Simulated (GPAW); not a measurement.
# TlBr: what the settings do to the optical spectrum, part 2 of 2

Settings are changed, step by step, from a base run on TlBr.

GPAW 26.7.0; DFT, LDA, plane-wave PAW (GPAW data sets), scalar-relativistic, RPA, optical limit.

So far. Step 4 (Broadening, 0.3 eV): ε∞ goes from 6.08 to 6.05 and the main peak goes from 4.70 to 4.64 eV, at about the same cost with the bands' step included (this step alone took 9.4 s, against 9.8 s). Step 5 (Long-range kernel, α = 0.1 with scissors of 1.5 eV): ε∞ goes from 6.08 to 5.04 and the main peak goes from 4.70 to 6.17 eV, at about the same cost with the bands' step included (this step alone took 9.8 s, against 9.8 s). Kernel and scissors change together here, so their effects are mixed.

## Step 7: Bootstrap kernel with scissors of 1.5 eV (continued)

Level of this step: DFT, LDA, plane-wave PAW (GPAW data sets), scalar-relativistic, linear-response TDDFT with the bootstrap kernel, optical limit (GPAW).

The Im ε has structure finer than the step of the table below, so its rows give means over 1 eV, whole bins alone (the curve runs from 0 to 19.9 eV). Peaks (eV: height): base run 2.9: 5.52, 4.2: 11.0, 4.7: 12.1, 9.5: 2.51; bootstrap kernel with scissors of 1.5 eV 4.4: 10.2, 4.7: 8.19, 5.5: 16.2.

The runs together. Im ε against photon energy; means over each step:

```csv
photon energy (eV),base run,bootstrap kernel with scissors of 1.5 eV
1,0.130,0.0324
2,0.933,0.0948
3,3.55,0.749
4,7.27,3.90
5,8.86,8.11
6,4.49,11.0
7,3.23,5.30
8,1.49,3.34
9,2.16,1.73
10,1.83,1.88
11,1.03,1.91
12,1.09,1.26
13,1.09,1.12
14,1.13,0.929
15,1.02,1.24
16,1.15,0.991
17,0.608,1.01
18,0.431,0.947
19,0.414,0.391
```

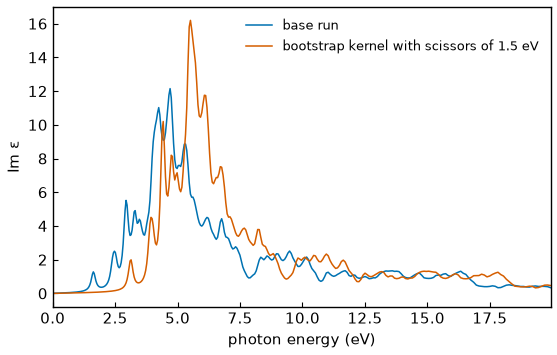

Im ε against photon energy.

ε∞ goes from 6.08 to 5.63 and the main peak, at 4.70 eV before, now lies at 5.51 eV, at about the same cost with the bands' step included (this step alone took 9.7 s, against 9.8 s). Kernel and scissors change together here, so their effects are mixed.

## Step 8: Fewer bands

Against step 3, at the same geometry, the band count changes.

How many empty bands does the window need?

This step: DFT, LDA, plane-wave PAW (GPAW data sets), scalar-relativistic, RPA, optical limit (GPAW 26.7.0).

Contents of df.py:

```python
from gpaw.response.df import DielectricFunction

df = DielectricFunction('full.gpw', frequencies={'type': 'nonlinear', 'domega0': 0.03, 'omega2': 8},
                        ecut=80,
                        eta=0.1,
                        nbands=20,
                        txt='df.txt')
for direction in ['x']:
    df.get_dielectric_function(xc='RPA', direction=direction, filename=f'df_{direction}.csv')
```

Started as:

```
> OMP_NUM_THREADS=1 python df.py
```

Log:

```text
Using integrator: PointIntegrator
NonLinearFrequencyDescriptor(from 0.000 to 31.274 eV, 399 points)
Nonperiodic BCs:  [False False False]
Using integrator: PointIntegrator
NonLinearFrequencyDescriptor(from 0.000 to 31.274 eV, 399 points)
Nonperiodic BCs:  [False False False]

Calculating chi0 body with:
    Ground state adapter containing:
    Number of spins: 1
    Number of kpoints: 512
    Number of irreducible kpoints: 35
    Number of completely occupied states: 10
    Number of partially occupied states: 10

    Linear response parametrization:
    q_c: [0.0, 0.0, 0.0]
[...]
Calculating chi0 optical extensions with:
    Ground state adapter containing:
    Number of spins: 1
    Number of kpoints: 512
    Number of irreducible kpoints: 35
    Number of completely occupied states: 10
    Number of partially occupied states: 10

    Linear response parametrization:
    Number of frequency points: 399
    Planewave cutoff: 80.0
    Number of bands: 20
    Number of planewaves: 93
    Broadening (eta): 0.1
Integrating chi0 head and wings.

Symmetries of q_c:
    Direct symmetries (Uq -> q): 48
    Indirect symmetries (TUq -> q): 0
In total 48 allowed symmetries.

35 groups of equivalent kpoints. 93.1640625% reduction.

Integral kind: spectral function wings
```

Run time: 7.2 s. Hardware: 1 thread of Intel Xeon Platinum 8259CL at 2.50GHz (Skylake/Cascade Lake), shared host; peak memory 0.38 GiB.

Numbers from this step:

* electronic dielectric constant ε∞, mean over x, y and z (by symmetry where fewer were run): 6.040
* main peak of Im epsilon, first axis: 4.699 eV

The runs together. Im ε against photon energy; read off at these points:

```csv
photon energy (eV),base run,fewer bands
0.0,0,0
1.0,0.0871,0.0867
2.0,0.374,0.373
3.0,4.79,4.78
3.3,4.91,4.90
4.0,8.46,8.37
4.2,10.7,10.6
4.7,12.1,12.0
5.0,7.48,7.41
5.3,8.85,8.76
6.0,4.04,4.04
7.0,3.30,3.37
8.0,1.05,1.05
9.0,2.34,2.38
10.0,1.82,1.85
11.0,1.24,1.30
12.0,1.07,-
13.0,1.00,-
14.0,1.08,-
15.0,0.892,-
16.0,1.07,-
17.0,0.471,-
18.0,0.386,-
19.0,0.378,-
```

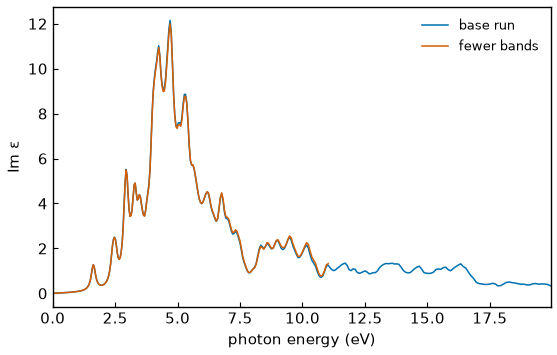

Im ε, plotted against photon energy.

ε∞ goes from 6.08 to 6.04 and the main peak stays at 4.70 eV, at about the same cost with the bands' step included (this step alone took 7.2 s, against 9.8 s).

## Step 9: The ladder

Missteps, static runs and runs along another axis are left out of this table.

Times include the step that made the bands; memory is that of the last step alone.

Times are for 1 thread of Intel Xeon Platinum 8259CL at 2.50GHz (Skylake/Cascade Lake), shared host. Results by setting:

| no. | run | electronic dielectric constant ε∞, mean over x, y and z (by symmetry where fewer were run) | main peak of Im epsilon, first axis (eV) | time | memory (GiB) |
| --- | --- | --- | --- | --- | --- |
| 1 | dielectric function, RPA | 6.077 | 4.696 | 46 s | 0.4 |
| 2 | broadening, 0.3 eV | 6.053 | 4.636 | 46 s | 0.4 |
| 3 | long-range kernel, α = 0.1 with scissors of 1.5 eV | 5.036 | 6.173 | 46 s | 0.4 |
| 4 | bootstrap kernel with scissors of 1.5 eV | 5.629 | 5.511 | 46 s | 0.4 |
| 5 | fewer bands | 6.040 | 4.699 | 44 s | 0.38 |

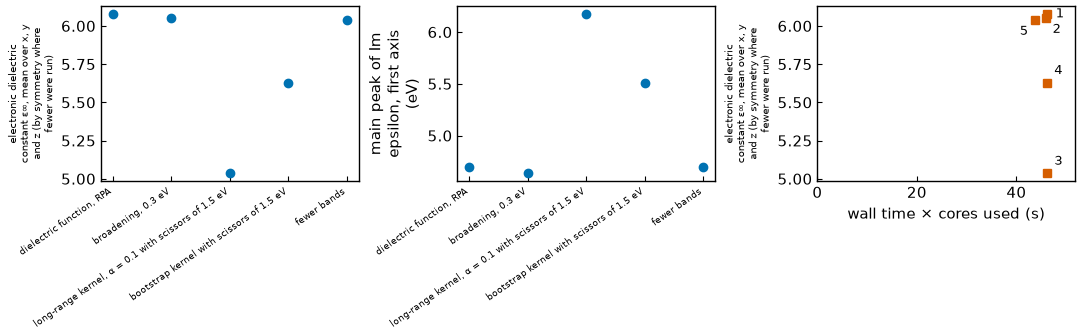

The series as plots; the last panel sets the first result against cost, with the runs numbered as in the table.

## Step 10: Summary of results

| Quantity | Value |
| --- | --- |
| electronic dielectric constant ε∞, mean over x, y and z (by symmetry where fewer were run) (RPA) | 6.08 |
| main peak of Im epsilon, first axis | 4.70 eV |
| centre of weight of the strongest loss peak in the window, first axis | 17.3 eV |

In words: ε∞, missteps apart, moves most in “long-range kernel, α = 0.1 with scissors of 1.5 eV” (-17 %) and “bootstrap kernel with scissors of 1.5 eV” (-7 %). It changes by under 1 % in “fewer bands” and “broadening, 0.3 eV”. On the mesh the gap is 1.63 eV and the least direct gap 1.63 eV. Across the runs of step 9 the electronic dielectric constant ε∞, mean over x, y and z (by symmetry where fewer were run) runs from 5.04 (long-range kernel, α = 0.1 with scissors of 1.5 eV) to 6.08 (dielectric function, RPA). In the base spectrum excitons and phonon-assisted transitions are missing; LDA gaps are as a rule too small, which pulls the onset down and ε∞ up, while the missing spin-orbit coupling works the other way with such heavy atoms. Long-range and bootstrap kernels model the attraction of electron and hole only roughly. Spin-orbit coupling is left out although heavy atoms are present. The sum runs over mesh points, so small or evenly spaced maxima can still be ripples of the mesh.

[Machine, clock and banner lines and Python warnings are left out of the logs.]

[Logs are printed without paths, hosts, clocks, repeated set-up lines and the standing remarks that a program may print on its own settings, such as how far it seeks lower states.]

[Hosts, paths, dates, database ids (printed as entryN), source tags and the programs' standing remarks are cut or masked in the printed files.]
